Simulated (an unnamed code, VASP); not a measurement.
# InSe in two plane-wave programs

Wanted: the spread between two codes on one cell, functional and k mesh.

Method: plane waves, with VASP 6.6.1 beside it; relaxation of cell and atoms at PBEsol, in the unnamed code.

## Step 1: Set-up

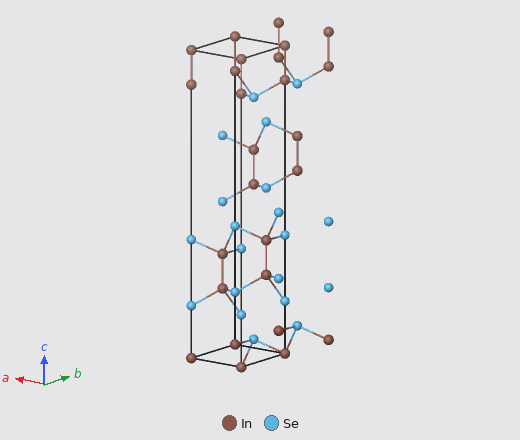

The starting structure, seen from a free direction (indium brown, selenium blue). 1×2×1 cells are drawn. This picture shows the conventional cell, with its axes. Bonds to atoms that aren't drawn are left out. Some periodic images of atoms are drawn too.

Structure file:

```cif
data_structure
_symmetry_space_group_name_H-M 'R3m:H'
_symmetry_Int_Tables_number 160
_cell_length_a 4.0000
_cell_length_b 4.0000
_cell_length_c 24.9500
_cell_angle_alpha 90.000
_cell_angle_beta 90.000
_cell_angle_gamma 120.000
_cell_volume 345.72
loop_
_atom_site_label
_atom_site_type_symbol
_atom_site_symmetry_multiplicity
_atom_site_Wyckoff_symbol
_atom_site_fract_x
_atom_site_fract_y
_atom_site_fract_z
_atom_site_occupancy
In1 In 3 a 0.00000 0.00000 0.00000 1
In2 In 3 a 0.66667 0.33333 0.22113 1
Se1 Se 3 a 0.33333 0.66667 0.05117 1
Se2 Se 3 a 0.00000 0.00000 0.17000 1
```

## Step 2: VASP: relaxation of cell and atoms, PBEsol

The relaxed volume is the usual yardstick between codes: its relative difference is about their pressure difference at one cell divided by the bulk modulus.

Lines of VASP's logs that name or quote its potential files are left out.

The input, INCAR:

```
SYSTEM = InSe
PREC = Accurate
ENCUT = 520
EDIFF = 1E-06
NELM = 100
ISMEAR = -1
SIGMA = 0.05
LREAL = .FALSE.
ALGO = Normal
GGA = PS
NBANDS = 25
LORBIT = 11
LWAVE = .FALSE.
LCHARG = .FALSE.
KPAR = 2
IBRION = 2
NSW = 60
ISIF = 3
EDIFFG = -0.01
```

The input, POSCAR:

```
InSe
1.0
    2.0000000000      1.1547005384      8.3166666667
   -2.0000000000      1.1547005384      8.3166666667
    0.0000000000     -2.3094010768      8.3166666667
In Se
2 2
Direct
    0.0000000000      0.0000000000      0.0000000000
    0.1122000000      0.1122000000      0.1122000000
    0.6155000000      0.6155000000      0.6155000000
    0.8300000000      0.8300000000      0.8300000000
```

The input, KPOINTS:

```
Automatic mesh
0
Gamma
7 7 7
0 0 0
```

The projector-augmented-wave data sets are In_d and Se (PBE family, release 64).

Launch:

```console
> mpirun -np 2 vasp_std
```

Numbers of over 12 decimals in the logs are rounded to 6 here.

The program printed:

```text
[banner, memory and clock lines left out]
running    2 mpi-ranks, on    1 nodes
 distrk:  each k-point on    1 cores,    2 groups
 distr:  one band on    1 cores,    1 groups

 POSCAR found type information on POSCAR InSe
 POSCAR found :  2 types and       4 ions
|                                                                             |
|               ----> ADVICE to this user running VASP <----                  |
|                                                                             |
|     You enforced a specific xc type in the INCAR file but a different       |
|     [... a line on the potential file left out ...]
|     I HOPE YOU KNOW WHAT YOU ARE DOING!                                     |
|                                                                             |

 LDA part: xc-table for (Slater+PW92), standard interpolation
 POSCAR, INCAR and KPOINTS ok, starting setup
 FFT: planning ... GRIDC
 FFT: planning ... GRID_SOFT
 FFT: planning ... GRID
 WAVECAR not read
 entering main loop
       N       E                     dE             d eps       ncg     rms          rms(c)
DAV:   1     0.332093239928E+03    0.33209E+03   -0.17446E+04  2201   0.167E+03
DAV:   2     0.226960844606E+02   -0.30940E+03   -0.30266E+03  2235   0.403E+02
DAV:   3    -0.144562639676E+02   -0.37152E+02   -0.36377E+02  2868   0.150E+02
DAV:   4    -0.159866622196E+02   -0.15304E+01   -0.15274E+01  2503   0.321E+01
DAV:   5    -0.160536057239E+02   -0.66944E-01   -0.66930E-01  3557   0.641E+00    0.654E+00
DAV:   6    -0.156233169679E+02    0.43029E+00   -0.93262E-01  2988   0.168E+01    0.394E+00
DAV:   7    -0.155924676793E+02    0.30849E-01   -0.34282E-01  3094   0.470E+00    0.111E+00
DAV:   8    -0.155888887467E+02    0.35789E-02   -0.30320E-02  3327   0.201E+00    0.570E-01
DAV:   9    -0.155889194246E+02   -0.30678E-04   -0.47498E-03  2623   0.496E-01    0.142E-01
DAV:  10    -0.155889336685E+02   -0.14244E-04   -0.31009E-04  3118   0.141E-01    0.698E-02
DAV:  11    -0.155889899116E+02   -0.56243E-04   -0.11799E-04  2670   0.106E-01    0.205E-02
DAV:  12    -0.155889855664E+02    0.43452E-05   -0.14831E-05  3478   0.491E-02    0.126E-02
DAV:  13    -0.155889873844E+02   -0.18180E-05   -0.34241E-06  1977   0.118E-02    0.646E-03
DAV:  14    -0.155889877638E+02   -0.37937E-06   -0.12900E-06  1783   0.163E-02
   1 F= -.15588988E+02 E0= -.15588975E+02  d E =-.155890E+02
[... from here on, the cycles between the ionic steps are left out ...]
   2 F= -.15590907E+02 E0= -.15590893E+02  d E =-.191944E-02
   3 F= -.15591240E+02 E0= -.15591226E+02  d E =-.225175E-02
   6 F= -.15591556E+02 E0= -.15591542E+02  d E =-.316175E-03
   7 F= -.15591604E+02 E0= -.15591590E+02  d E =-.364072E-03
   8 F= -.15591815E+02 E0= -.15591801E+02  d E =-.211302E-03
   9 F= -.15592150E+02 E0= -.15592135E+02  d E =-.546646E-03
  10 F= -.15592384E+02 E0= -.15592368E+02  d E =-.233137E-03
  11 F= -.15592492E+02 E0= -.15592478E+02  d E =-.341447E-03
  12 F= -.15592605E+02 E0= -.15592592E+02  d E =-.113457E-03
  13 F= -.15592862E+02 E0= -.15592850E+02  d E =-.370508E-03
  14 F= -.15593010E+02 E0= -.15593001E+02  d E =-.518508E-03
  15 F= -.15593129E+02 E0= -.15593119E+02  d E =-.118161E-03
  16 F= -.15593144E+02 E0= -.15593134E+02  d E =-.133069E-03
 curvature:  -1.10 expect dE=-0.594E-04 dE for cont linesearch -0.604E-07
 trial: gam= 0.07947 g(F)=  0.370E-04 g(S)=  0.171E-04 ort = 0.485E-05 (trialstep = 0.857E+00)
 search vector abs. value=  0.576E-04
 bond charge predicted
       N       E                     dE             d eps       ncg     rms          rms(c)
DAV:   1    -0.155932289306E+02   -0.84527E-04   -0.40915E-03  3278   0.533E-01    0.499E-02
DAV:   2    -0.155931846009E+02    0.44330E-04   -0.15457E-04  3272   0.161E-01    0.220E-02
DAV:   3    -0.155931705057E+02    0.14095E-04   -0.29018E-05  3052   0.611E-02    0.929E-03
DAV:   4    -0.155931695767E+02    0.92902E-06   -0.48199E-06  2379   0.187E-02
  17 F= -.15593170E+02 E0= -.15593160E+02  d E =-.260750E-04
 trial-energy change:   -0.000026  1 .order   -0.000031   -0.000047   -0.000015
 step:   1.2462(harm=  1.2462)  dis= 0.00097  next Energy=   -15.593177 (dE=-0.340E-04)
 reached required accuracy - stopping structural energy minimisation
```

Parts of OUTCAR (step 2):

```text
ion  position               nearest neighbor table
   1  0.000  0.000  0.000-   3 2.64   3 2.64   3 2.64   2 2.80
   2  0.112  0.112  0.112-   4 2.64   4 2.64   4 2.64   1 2.80
   3  0.615  0.615  0.615-   1 2.64   1 2.64   1 2.64
   4  0.830  0.830  0.830-   2 2.64   2 2.64   2 2.64

  LATTYP: Found a trigonal (rhomboedric) cell.
 ALAT       =     8.6313543421
 COS(alpha) =     0.8926178500

 Subroutine GETGRP returns: Found  6 space group operations
 (whereof  6 operations were pure point group operations)

The static configuration has the point symmetry C_3v.

 Found     44 irreducible k-points:

   k-points           NKPTS =     44   k-points in BZ     NKDIM =     44   number of bands    NBANDS=     25

   dimension x,y,z NGX =    64 NGY =   64 NGZ =   64
   dimension x,y,z NGXF=   128 NGYF=  128 NGZF=  128

   ENCUT  =  520.0 eV  38.22 Ry    6.18 a.u.  16.05 16.05 16.05*2*pi/ulx,y,z

   NELECT =      38.0000    total number of electrons

 k-points in reciprocal lattice and weights: Automatic mesh
   0.00000000  0.00000000  0.00000000       0.003
   0.14285714  0.00000000  0.00000000       0.017
   0.28571429  0.00000000  0.00000000       0.017
   0.42857143 -0.00000000  0.00000000       0.017
   0.14285714  0.14285714  0.00000000       0.017
   0.28571429  0.14285714  0.00000000       0.035
   0.42857143  0.14285714 -0.00000000       0.035
  -0.42857143  0.14285714  0.00000000       0.035
  -0.28571429  0.14285714 -0.00000000       0.035
[...]
0.42857143  0.42857143  0.42857143       0.006
  -0.42857143  0.42857143  0.42857143       0.017

 average (electrostatic) potential at core
       1 -97.0343       2 -97.0339       3 -54.0556       4 -54.0559

 E-fermi :   4.1624

 k-point     1 :       0.0000    0.0000    0.0000
  band No.  band energies     occupation
    ...
     15       2.3953      2.00000
     16       2.6657      2.00000
     17       2.6657      2.00000
     18       2.7571      2.00000
     19       2.7571      2.00000
     20       5.5914      0.00000
     21       5.9518      0.00000
     22       8.2489      0.00000
     23       8.2489      0.00000
     24       9.1609      0.00000
    ...

 k-point     2 :       0.1429    0.0000    0.0000
  band No.  band energies     occupation
    ...
     15       1.4670      2.00000
     16       2.2163      2.00000
     17       2.4167      2.00000
     18       2.5453      2.00000
     19       2.8514      2.00000
     20       5.9947      0.00000
     21       6.6740      0.00000
     22       7.5024      0.00000
     23       8.4329      0.00000
     24       8.6218      0.00000
    ...

 k-point     3 :       0.2857    0.0000    0.0000
  band No.  band energies     occupation
    ...
     15       0.2464      2.00000
     16       1.8999      2.00000
     17       1.9690      2.00000
     18       2.0992      2.00000
     19       2.8750      2.00000
     20       5.6334      0.00000
     21       6.0273      0.00000
     22       7.8086      0.00000
     23       8.1616      0.00000
     24       8.6355      0.00000
    ...

  Total        0.0256783      0.0256783      0.0004632     -0.0000000     -0.0000000     -0.0000000
  in kB        0.3514173      0.3514173      0.0063390     -0.0000000     -0.0000000     -0.0000000
  external PRESSURE =       0.2363912 kB  Pullay stress =       0.0000000 kB

  energy-cutoff  :      520.00
  volume of cell :      117.07
      direct lattice vectors                 reciprocal lattice vectors
     2.004991781  1.157582545  8.406926193     0.249377581  0.143978213  0.039649847
    -2.004991781  1.157582545  8.406926193    -0.249377581  0.143978213  0.039649847
     0.000000000 -2.315165089  8.406926193     0.000000000 -0.287956427  0.039649847

 POSITION                                       TOTAL-FORCE (eV/Angst)
 -----------------------------------------------------------------------------------
      0.00000      0.00000      0.02671        -0.000000     -0.000000     -0.005339
      0.00000      0.00000      2.80283         0.000000     -0.000000      0.005922
      0.00000      0.00000     15.56094         0.000000      0.000000      0.004159
      0.00000      0.00000     20.89593        -0.000000     -0.000000     -0.004742
 -----------------------------------------------------------------------------------
    total drift:                               -0.000000     -0.000000      0.000310

  FREE ENERGIE OF THE ION-ELECTRON SYSTEM (eV)
  ---------------------------------------------------
  free  energy   TOTEN  =       -15.5931695767 eV

  energy  without entropy=      -15.5931496747  energy(sigma->0) =      -15.59315963

 reached required accuracy - stopping structural energy minimisation

 total charge
# of ion       s       p       d       tot
------------------------------------------
    1        0.859   0.674   9.885  11.418
    2        0.859   0.675   9.885  11.419
    3        1.475   2.321   0.023   3.820
    4        1.475   2.322   0.023   3.820
--------------------------------------------------
tot          4.668   5.992  19.816  30.476

[... 3 further parts left out ...]
```

CONTCAR:

```
InSe
   1.00000000000000
     2.0049917812770746    1.1575825446642076    8.4069261928753907
    -2.0049917812770746    1.1575825446642076    8.4069261928753907
     0.0000000000000000   -2.3151650893284152    8.4069261928753907
  In              Se
     2     2
Direct
     0.0010591798126156    0.0010591798126156    0.0010591798126156
     0.1111317001217051    0.1111317001217051    0.1111317001217051
     0.6169888217585149    0.6169888217585149    0.6169888217585149
     0.8285202983071612    0.8285202983071612    0.8285202983071612
```

(Continued in part 2 of 2.)

[Lines on the potential files, build, host, timing and source positions are cut from VASP's logs without a mark.]

[Logs are printed without paths, hosts, clocks, repeated set-up lines and the standing remarks that a program may print on its own settings, such as how far it seeks lower states.]

[Hosts, paths, dates, database ids (printed as entryN), source tags and the programs' standing remarks are cut or masked in the printed files.]
